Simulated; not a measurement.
# BAs: band gap against volume

BAs in the cubic space group F4̄3m, a = 4.781 Å. The volume was set and the cell shape and atoms relaxed; bands by Quantum ESPRESSO with PBEsol. The gap is that between the band edges, searched over the whole zone.

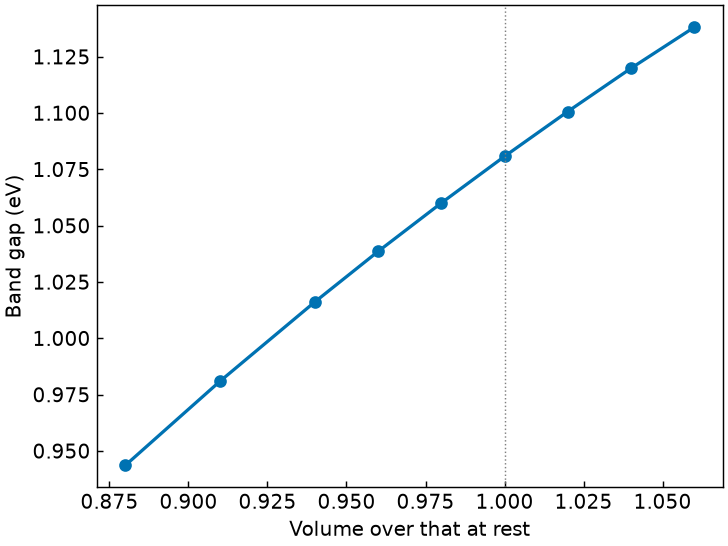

Around the cell at rest the gap widens as the crystal expands: dE_g/d(ln V) is 1.0 eV, or −7 meV/GPa. Gaps from PBEsol tend to fall short of measured ones. Spin–orbit coupling is left out.

Values given without a source come from calculations.

Measured cost of this study's runs, whether or not they are used above (Quantum ESPRESSO's pw.x, PBEsol, BAs, 2 atoms, cutoff 40 Ry), all on 3 MPI ranks of Intel Xeon at 2.80GHz (Skylake/Cascade Lake), shared host:

| run | k-mesh | dense mesh | runs | wall time |
| --- | --- | --- | --- | --- |
| SCF | 6×6×6 | – | 1 | 2.1 s |
| cell relaxation | 8×8×8 | – | 1 | 6.8 s |
| SCF | 8×8×8 | – | 10 | 2.5 to 4.2 s each |
| states at fixed density | 16×16×16 | 16×16×16 | 9 | 6.8 to 17 s each |
| bands at fixed density | – | – | 31 | 2.3 to 15 s each |

Each time is that of one step. Some steps read the files of earlier runs, which need not all be listed here.

[This study's Quantum ESPRESSO runs used version 7.5.]
